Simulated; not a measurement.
```yaml
crystal:
  lattice:
    - [5.96798, 0.00000, 0.00000]
    - [-2.98399, 5.16842, 0.00000]
    - [0.00000, 0.00000, 23.82794]
  atoms:
    - { symbol: Ta, position: [0.33333, 0.16667, 0.33574] }
    - { symbol: Ta, position: [0.33333, 0.66667, 0.33574] }
    - { symbol: Ta, position: [0.83333, 0.16667, 0.33574] }
    - { symbol: Ta, position: [0.83333, 0.66667, 0.33574] }
    - { symbol: Ta, position: [0.66667, 0.33333, 0.43799] }
    - { symbol: Ta, position: [0.66667, 0.83333, 0.43799] }
    - { symbol: Ta, position: [0.16667, 0.33333, 0.43799] }
    - { symbol: Ta, position: [0.16667, 0.83333, 0.43799] }
    - { symbol: Ta, position: [0.00000, 0.50000, 0.54024] }
    - { symbol: Ta, position: [0.00000, 0.00000, 0.54024] }
    - { symbol: Ta, position: [0.50000, 0.50000, 0.54024] }
    - { symbol: Ta, position: [0.50000, 0.00000, 0.54024] }
    - { symbol: N, position: [0.48682, 0.10314, 0.70035] }
    - { symbol: O, position: [0.50000, 0.00000, 0.66027] }
```

Not relaxed (largest force 0.5 eV/Å).

These are results of Kohn-Sham DFT of a periodic cell, PBE, built-in PAW, not measurements.

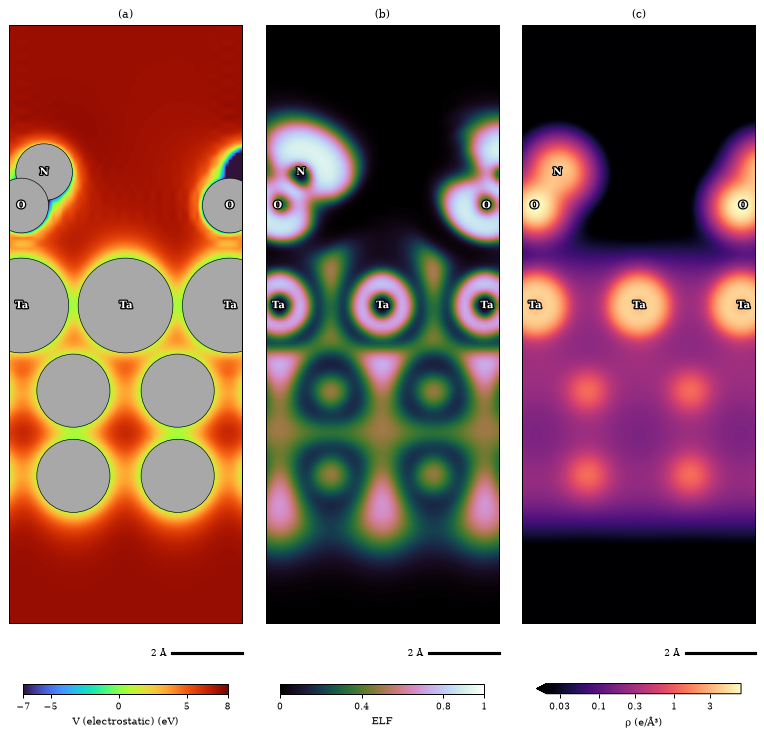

Ta$_{12}$NO (slab). (a) electrostatic potential (local pseudopotential plus Hartree) felt by an electron; (b) electron localisation function; (c) valence charge density (pseudo) on the (100) plane of the calculation cell, a cut from vacuum to vacuum. Grey discs cover the atomic cores in the potential map.

### What does the map show?

- The section cuts through Ta, N and O sites.
- Atoms just off the plane (Ta, 0.9 Å away) can leave unmarked features too.
- N–O (1.16 Å): ρ is about 4.1 e/Å³ halfway; the ELF peaks at about 0.80 between the atoms.
- Ta–O (2.86 Å): ρ is about 0.1 e/Å³ halfway; the ELF is about 0.05 at the midpoint: no localised pair shows between them.
- Ta–Ta (2.98 Å): ρ is about 0.27 e/Å³ halfway; the ELF is about 0.30 at the midpoint.
- The density dies away to nearly zero in the vacuum.
- The ELF also peaks beside N, away from the bonds: lone-pair regions.
- The features right at Ta lie inside the PAW spheres, where the map follows smoothed inner orbitals and isn't to be read closely.
- Outside the cores the potential energy rises away from the atoms and is highest in the vacuum; its zero is arbitrary.

### Does the calculation make it a metal, or give it a gap?

It is gapless in this calculation (a metal or semimetal).

Cost: the PBE single point behind this (14 atoms in its input) took 48 s of wall time on 4 threads of Arm Neoverse V1, with a peak memory of 2 GiB. The command was `dft run input.yaml --threads 4 --pin off --max-ram 11264MiB --backend cpu --events-out ev --progress --plain --runs-dir out`. The host was shared, and the program was a development build.
